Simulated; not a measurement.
**Run report: AlSb₃N₄, geometry relaxation**

System: AlSb₃N₄ (P-43m, 8 atoms in the cell).
Method: DFT PBE, scalar-relativistic, plane waves, PAW, no spin polarisation.

The structure was made by swapping elements on the sites of another compound; it need not be a known phase. It belongs to a series of runs on one base structure; here: Ga -> Sb on all its sites, cell and atoms relaxed. Figures and captions count atoms from 1; the log counts them from 0 in places.

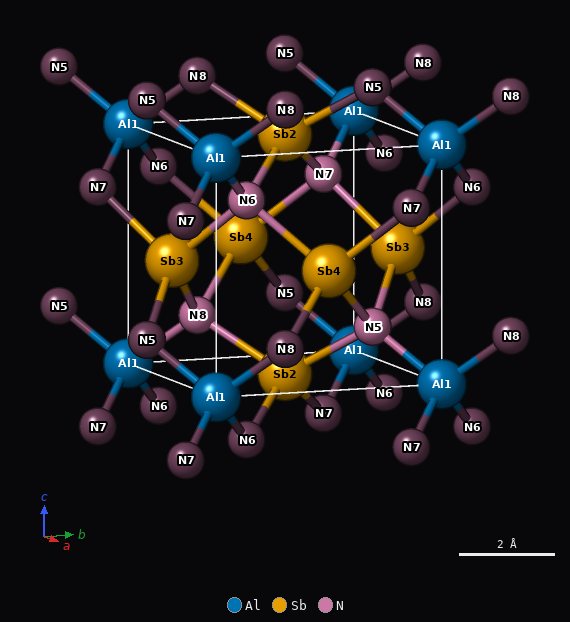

The starting structure (ball-and-stick view of the cell of the calculation, seen slightly off an axis; neighbours outside the cell are drawn fainter; atoms are numbered from 1 in the order of the input).

## Input file
```yaml
crystal:
  lattice:
    - [5.1110487684, 0.0, 0.0]
    - [0.0, 5.1110487684, 0.0]
    - [0.0, 0.0, 5.1110487684]
  atoms:
    - { symbol: Al, position: [0.0, 0.0, 0.0] }
    - { symbol: Sb, position: [0.5, 0.5, 0.0] }
    - { symbol: Sb, position: [0.5, 0.0, 0.5] }
    - { symbol: Sb, position: [0.0, 0.5, 0.5] }
    - { symbol: "N", position: [0.779466921, 0.779466921, 0.220533079] }
    - { symbol: "N", position: [0.779466921, 0.220533079, 0.779466921] }
    - { symbol: "N", position: [0.220533079, 0.779466921, 0.779466921] }
    - { symbol: "N", position: [0.220533079, 0.220533079, 0.220533079] }
basis:
  ecutwfc: 420
kpoints:
  mp_grid: { grid: [8, 8, 8] }
hamiltonian:
  xc: pbe
scf:
  occupations: { method: gaussian, width: 0.1 }
output:
  forces: true
  stress: true
  eigenvalues: true
relax:
  adjacent_minimum: "off"
  f_tol: 0.01
  max_steps: 60
  cell: { stress_tol: 0.1 }
```

Run on 2 threads of Intel Xeon @ 2.50GHz (Skylake/Cascade Lake), 189 GiB of memory available, shared host.

Launch command:
```bash
dft run input.yaml --threads 2 --pin off --max-ram 5120MiB --backend cpu --events-out ev --progress --plain --runs-dir out
```

## Log
```
Engine: dft, x86_64-unknown-linux-gnu
Pseudopotentials: kind: paw
Pseudopotential: Al, paw, valence charge 3, recommended cutoff 420 eV (normal), Al.paw
Pseudopotential: Sb, paw, valence charge 15, recommended cutoff 420 eV (normal), Sb.paw
Pseudopotential: N, paw, valence charge 5, recommended cutoff 420 eV (normal), N.paw
Functional definition: PBE
  parameter kappa = 0.804
  parameter beta = 0.06672455060314922
  exchange = pbe_x(kappa = kappa, mu = beta*pi^2/3)
  correlation = pbe_c(beta = beta)
Crystal: 8 atoms, lattice volume = 133.515 Å³
Basis set: ecut = 420 eV, 2553 PW (Γ), exchange–correlation on 72×72×72 points (8 copies of the dense FFT grid, shifted against one another)
Bands: 42, of which v1, the nominal top of the filled ones, is band 34 counted from 1 (33 counted from 0)
Symmetry: 24 space group operations
Space group: P-43m (ITA 215), of the structure as read, at distance tolerance 5.1e-5 Å
k-points: 35 of 512 (time reversal used)
Non-local potential: Al, projectors of the file, l = 0: 2, l = 1: 2, l = 2: 1
Non-local potential: Sb, projectors of the file, l = 0: 2, l = 1: 2, l = 2: 2, l = 3: 2
Non-local potential: N, projectors of the file, l = 0: 2, l = 1: 2, l = 2: 1
PAW form: soft (Blöchl's): semilocal exchange-correlation on the pseudo side does not see the compensation charge
PAW one-centre angular grid: Al, 110 points (default); XC on 64 Gauss nodes
PAW one-centre angular grid: Sb, 590 points (default); XC on 64 Gauss nodes
PAW one-centre angular grid: N, 110 points (default); XC on 64 Gauss nodes
Initial density: superposition of atomic densities (neutral atoms: chi_scale 0, normalization atom), corrected by the library's trained network
Initial wavefunctions: pseudopotential atomic-orbital guess
Functional: x = pbe(κ = 0.804, μ = 0.2195149727645171), c = pbe(β = 0.06672455060314922)
SCF iter   1: F=—  HF=-21522.570262 eV  |F-HF|=—  |Δ(HF+E_count)|=         —  Δρ=6.43e-3  dr2=6.90e-2  ethr=1.77e-3  ⟨swp⟩=6.8  Hψ=6194  notcnv=0
preconditioner: auto → Kerker (q_TF=auto, 2.438 Å⁻¹)  [metal: Δε(μ)=0.015 eV  Ē_g=9.224 eV  σ=0.100 eV  W_gap=0.08  n_scr=26 (ndim 8)  ℏωp=19.8 eV  f_vac=0.004  D(μ)=3.48/eV (n_scr^D=26)]
SCF iter   2: F=—  HF=-21522.561626 eV  |F-HF|=—  |Δ(HF+E_count)|=   8.64e-3  Δρ=3.51e-3  dr2=2.19e-2  ethr=1.01e-4  ⟨swp⟩=1.0  Hψ=1750  notcnv=0
SCF iter   3: F=—  HF=-21522.559593 eV  |F-HF|=—  |Δ(HF+E_count)|=   2.03e-3  Δρ=8.23e-4  dr2=1.12e-3  ethr=3.22e-5  ⟨swp⟩=2.0  Hψ=1821  notcnv=0
SCF iter   4: F=—  HF=-21522.559506 eV  |F-HF|=—  |Δ(HF+E_count)|=   8.66e-5  Δρ=3.35e-4  dr2=2.18e-4  ethr=1.64e-6  ⟨swp⟩=2.0  Hψ=2564  notcnv=0
SCF iter   5: F=—  HF=-21522.559593 eV  |F-HF|=—  |Δ(HF+E_count)|=   8.63e-5  Δρ=1.06e-4  dr2=1.79e-5  ethr=3.21e-7  ⟨swp⟩=2.1  Hψ=2106  notcnv=0
SCF iter   6: F=—  HF=-21522.559740 eV  |F-HF|=—  |Δ(HF+E_count)|=   1.47e-4  Δρ=2.83e-5  dr2=1.99e-6  ethr=2.64e-8  ⟨swp⟩=2.2  Hψ=2261  notcnv=0
SCF iter   7: F=-21522.559740 eV  HF=-21522.559740 eV  |F-HF|=1.24e-8  |Δ(HF+E_count)|=   2.73e-7  Δρ=6.29e-6  dr2=7.27e-8  ethr=1.47e-10  ⟨swp⟩=8.7  Hψ=7277  notcnv=0
SCF 1 converged in 7 iterations: F = -21522.559740 eV  dr2 = 7.27e-8
  greatest PAW one-centre occupation: 0.996 electrons in one spin orbital (limit 2), on the Sb atom at site 2 (counted from 0), in its partial waves of l = 2
relax step   1: F+E_penalty+E_count = -21522.55974004 eV  Δ(F+E_penalty+E_count) = +0.000e0 eV  max|allowed force component| = 1.963e-3 eV/Å  Δτ_max = 0.0000 Å  P = +0.034 GPa  Ω = 133.515 Å³  (7 SCF iters, dr2 threshold 1.00e-7 eV, accepted)
Initial density: handed on by an earlier stage of this run
Initial wavefunctions: pseudopotential atomic-orbital guess (no wavefunctions were taken with the density)
iter 1 solved again at ethr=3.73e-7 eV; its pass at ethr=3.10e-3 eV (dr2=2.54e-4 eV) is discarded
SCF iter   1: F=—  HF=-21522.559602 eV  |F-HF|=—  |Δ(HF+E_count)|=         —  Δρ=7.30e-6  dr2=7.79e-8  ethr=3.73e-7  ⟨swp⟩=2.9  Hψ=9397  notcnv=0
eigensolver tolerance schedule: the retry pair's looser diagonalisation over-reported the residual by 3256.52 of it (diagonalisation noise at 0.64 of the residual, at the tolerance the schedule requests for it); recorded, not acted on — ethr = c·dr2/N_el stays at c = 1.0e-1
preconditioner: auto → Kerker (q_TF=auto, 2.438 Å⁻¹)  [metal: Δε(μ)=0.023 eV  Ē_g=9.256 eV  σ=0.100 eV  W_gap=0.13  n_scr=26 (ndim 8)  ℏωp=19.8 eV  f_vac=0.000  D(μ)=3.30/eV (n_scr^D=18)]
SCF iter   2: F=—  HF=-21522.559740 eV  |F-HF|=—  |Δ(HF+E_count)|=   1.38e-4  Δρ=4.79e-6  dr2=4.80e-8  ethr=1.15e-10  ⟨swp⟩=3.0  Hψ=3237  notcnv=0
SCF iter   3: F=—  HF=-21522.559740 eV  |F-HF|=—  |Δ(HF+E_count)|=   7.76e-9  Δρ=2.87e-6  dr2=1.97e-8  ethr=7.06e-11  ⟨swp⟩=1.1  Hψ=1476  notcnv=0
SCF iter   4: F=—  HF=-21522.559740 eV  |F-HF|=—  |Δ(HF+E_count)|=   7.92e-9  Δρ=6.68e-7  dr2=4.24e-10  ethr=2.90e-11  ⟨swp⟩=2.0  Hψ=2062  notcnv=0
iter 5 did not close the SCF: its close was put off for the readings that it lacked (scf_convergence_deferred on its scf_iter line)
SCF iter   5: F=-21522.559740 eV  HF=-21522.559740 eV  |F-HF|=6.91e-11  |Δ(HF+E_count)|=  1.53e-10  Δρ=2.80e-7  dr2=1.47e-10  ethr=1.00e-12  ⟨swp⟩=2.6  Hψ=2844  notcnv=0
SCF iter   6: F=-21522.559740 eV  HF=-21522.559740 eV  |F-HF|=7.28e-12  |Δ(HF+E_count)|=  7.28e-12  Δρ=1.21e-7  dr2=2.95e-11  ethr=1.00e-12  ⟨swp⟩=3.1  Hψ=4946  notcnv=0
SCF 2 converged in 6 iterations: F = -21522.559740 eV  dr2 = 2.95e-11
relax step   2: F+E_penalty+E_count = -21522.55974006 eV  Δ(F+E_penalty+E_count) = -1.416e-8 eV  max|allowed force component| = 1.987e-3 eV/Å  Δτ_max = 0.0000 Å  P = +0.034 GPa  Ω = 133.515 Å³  stress off target by 3.36e-2 GPa  SCF on the basis re-selected at this cell (its energy is not comparable with the rows above)  (6 SCF iters)
```

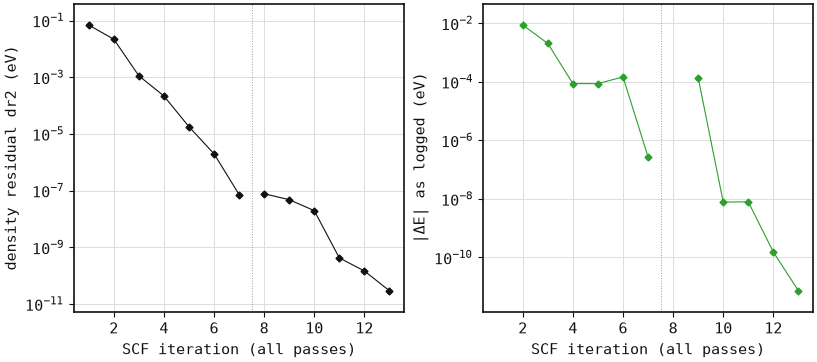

Convergence of the self-consistent field: density residual dr2 and size of the energy change against the SCF iteration. The dotted lines part the SCF passes of the relaxation: geometry steps, rejected trials and re-solves on a re-selected basis. The passes take 7 and 6 iterations.

```
basis re-selected at this cell: Δ(F+E_penalty+E_count) = -1.416e-8 eV, ΔP = +0.000 GPa vs the last step (what re-selecting the basis moved, of the pressure what is left beyond the Pulay correction that the steps carried, after the strain that the cell walked since its last selection, with what the two solves' SCF thresholds leave and, on support functions, any second-order correction that the steps lacked; it is no measure of the basis error at this ecutwfc). This SCF's stress stands 3.36e-2 GPa from its target on what of the cell is left free (relax.cell.stress_tol is 1.00e-1 GPa) and its largest allowed force component is 1.99e-3 eV/Å (relax.f_tol is 1.00e-2 eV/Å): within both
SCF converged after 6 iterations
Free energy (F): -21522.559740 eV
Harris-Foulkes:  -21522.559740 eV  (|F-HF|=7.28e-12)
Internal energy: -21522.543236 eV  (E = F + TS)
E sigma→0 (E₀):  -21522.551488 eV
Entropy (-TS):   -0.016504 eV (-2.063 meV/atom)
Fermi energy:    9.931680 eV
--- Per-component energies (eV) ---
  E_band       = -480.344945
  E_kinetic    = 1154.134211
  E_local      = -5634.728299  (includes V_loc(G=0)·N_el)
  E_nonlocal   = 1280.104927
  E_hartree    = 2447.076953
  E_xc         = -693.595196
  E_vxc        = -620.344102  (∫ρ·V_xc dr)
  E_paw        = -14696.127616  (= ΣΔE_a)
  E_vpaw       = -1553.665839  (= ΣTr[D̂ρ^β])
  E_aug_tail   = 0.000344  (compensation charges beyond the density's cutoff)
  E_ewald      = -5379.408561
  E_smearing   = -0.016504  (= −TS)
  E_closure    = 0.000000  (closes the sum)
  Σ components = -21522.559740   (vs F -21522.559740, Δ=0.00e0)
--- Forces (eV/Å), atoms counted from 1 ---
  atom   1  Al     0.00000000     0.00000000     0.00000000
  atom   2  Sb     0.00000000    -0.00000000    -0.00000000
  atom   3  Sb     0.00000000    -0.00000000    -0.00000000
  atom   4  Sb    -0.00000000    -0.00000000     0.00000000
  atom   5  N     -0.00198660    -0.00198660     0.00198660
  atom   6  N     -0.00198660     0.00198660    -0.00198660
  atom   7  N      0.00198660    -0.00198660    -0.00198660
  atom   8  N      0.00198660     0.00198660     0.00198660
  max |Σ_I F_I| component: 2.01e-16 eV/Å
--- Stress (GPa, compression-positive) ---
        0.033578      -0.000000       0.000000
       -0.000000       0.033578      -0.000000
        0.000000      -0.000000       0.033578
  P = ⅓ Tr σ = 0.0336 GPa (0.336 kbar)
--- Band table (eV; the first three rows and the last of 35) ---
  k-point 0: bands = ["-19.9493", "-19.9493", "-19.9493", "-19.9425", "-19.9148", "-19.9148", "-19.8865", "-19.8865", "-19.8865", "-19.8846", "-19.8846", "-19.8809", "-19.8809", "-19.8809", "-19.8569", "-6.5212", "-4.4052", "-4.4052", "-4.4052", "0.2288", "0.2288", "0.9979", "5.2377", "5.2377", "5.2377", "5.2471", "5.2471", "5.2471", "6.3801", "6.9585", "6.9585", "6.9585", "9.1951", "9.1951", "9.1951", "9.3000", "9.3000", "12.9901", "12.9901", "12.9901", "13.4517", "15.6487"]
  k-point 1: bands = ["-19.9490", "-19.9470", "-19.9470", "-19.9415", "-19.9157", "-19.9148", "-19.8890", "-19.8890", "-19.8866", "-19.8847", "-19.8835", "-19.8810", "-19.8808", "-19.8808", "-19.8578", "-6.4630", "-4.5269", "-4.3996", "-4.3996", "0.2563", "0.3184", "1.0429", "5.0829", "5.0859", "5.0859", "5.1507", "5.3009", "5.3009", "5.9410", "6.9589", "6.9589", "7.4240", "9.2907", "9.3736", "9.3840", "9.3840", "9.5219", "12.6045", "13.0757", "13.0757", "13.7811", "15.4491"]
  k-point 2: bands = ["-19.9483", "-19.9407", "-19.9407", "-19.9389", "-19.9182", "-19.9147", "-19.8957", "-19.8957", "-19.8867", "-19.8851", "-19.8812", "-19.8809", "-19.8807", "-19.8807", "-19.8603", "-6.2915", "-4.8410", "-4.3859", "-4.3859", "0.3261", "0.5105", "1.1779", "4.7294", "4.7800", "4.7800", "4.9454", "5.3798", "5.4708", "5.4708", "6.8300", "6.8300", "8.0864", "9.4844", "9.5995", "9.9436", "9.9436", "10.0208", "11.9296", "13.2673", "13.2673", "14.3339", "14.8932"]
  k-point 34: bands = ["-19.9345", "-19.9345", "-19.9345", "-19.9169", "-19.9169", "-19.9169", "-19.9150", "-19.9150", "-19.9150", "-19.9032", "-19.8733", "-19.8733", "-19.8663", "-19.8663", "-19.8663", "-5.0003", "-5.0003", "-5.0003", "-4.8215", "0.1473", "0.1473", "0.1473", "2.2620", "5.9399", "5.9399", "5.9399", "6.5828", "6.5828", "6.5828", "6.7724", "6.7724", "8.0733", "8.0733", "8.0733", "9.3694", "12.6050", "12.6050", "12.7086", "12.7086", "12.7086", "13.9936", "13.9936"]
--- Relaxed structure (1 steps of the walk, 1 accepted, 1 SCFs on fresh bases) ---
  F+E_penalty+E_count = -21522.55974006 eV   max|allowed force component| = 1.987e-3 eV/Å   (the final SCF, on the basis selected at the relaxed cell)
  cell:  # Å, volume = 133.5150 Å³
    - [5.1110487684, 0.0, 0.0]
    - [0.0, 5.1110487684, 0.0]
    - [0.0, 0.0, 5.1110487684]
  atoms:
    - { symbol: Al, position: [0.0, 0.0, 0.0] }
    - { symbol: Sb, position: [0.5000000000000001, 0.5000000000000001, 0.0] }
    - { symbol: Sb, position: [0.5000000000000001, 0.0, 0.5000000000000001] }
    - { symbol: Sb, position: [0.0, 0.5000000000000001, 0.5000000000000001] }
    - { symbol: N, position: [0.7794669210000001, 0.7794669210000001, 0.22053307900000005] }
    - { symbol: N, position: [0.7794669210000001, 0.22053307900000005, 0.7794669210000001] }
    - { symbol: N, position: [0.22053307900000005, 0.7794669210000001, 0.7794669210000001] }
    - { symbol: N, position: [0.22053307900000005, 0.22053307900000005, 0.22053307900000005] }
```

## Trajectory as extended XYZ (Å, eV, eV/Å), 2 frames, from step=1 to step=2
```
8
Lattice="5.1110 0.0000 0.0000 0.0000 5.1110 0.0000 0.0000 0.0000 5.1110" Properties=species:S:1:pos:R:3:forces:R:3 step=1 energy=-21522.55974 pressure_GPa=0.03
Al    0.0000    0.0000    0.0000    0.0000   0.0000   0.0000
Sb    2.5555    2.5555    0.0000    0.0000   0.0000   0.0000
Sb    2.5555    0.0000    2.5555    0.0000   0.0000   0.0000
Sb    0.0000    2.5555    2.5555    0.0000   0.0000   0.0000
N     3.9839    3.9839    1.1272   -0.0020  -0.0020   0.0020
N     3.9839    1.1272    3.9839   -0.0020   0.0020  -0.0020
N     1.1272    3.9839    3.9839    0.0020  -0.0020  -0.0020
N     1.1272    1.1272    1.1272    0.0020   0.0020   0.0020
8
Lattice="5.1110 0.0000 0.0000 0.0000 5.1110 0.0000 0.0000 0.0000 5.1110" Properties=species:S:1:pos:R:3:forces:R:3 step=2 energy=-21522.55974 pressure_GPa=0.03
Al    0.0000    0.0000    0.0000    0.0000   0.0000   0.0000
Sb    2.5555    2.5555    0.0000    0.0000   0.0000   0.0000
Sb    2.5555    0.0000    2.5555    0.0000   0.0000   0.0000
Sb    0.0000    2.5555    2.5555    0.0000   0.0000   0.0000
N     3.9839    3.9839    1.1272   -0.0020  -0.0020   0.0020
N     3.9839    1.1272    3.9839   -0.0020   0.0020  -0.0020
N     1.1272    3.9839    3.9839    0.0020  -0.0020  -0.0020
N     1.1272    1.1272    1.1272    0.0020   0.0020   0.0020
```

## Summary

| quantity | value |
| --- | --- |
| outcome | converged |
| space group (tolerance 0.01 Å) | P-43m (215) |
| electrons treated | 68 |
| free energy | −21522.5597 eV |
| Fermi energy | 9.932 eV |
| gap on the k-point mesh | none (metallic) |
| pressure | 0.03 GPa |
| final volume | 133.52 Å³ |
| largest force (length of the vector) at the end | 0.003 eV/Å |
| final cell | a = 5.111 Å, b = 5.111 Å, c = 5.111 Å, α = 90.00°, β = 90.00°, γ = 90.00° |
| wall time | 36 s (CPU time 69 s) |
| peak memory | 0.49 GiB |
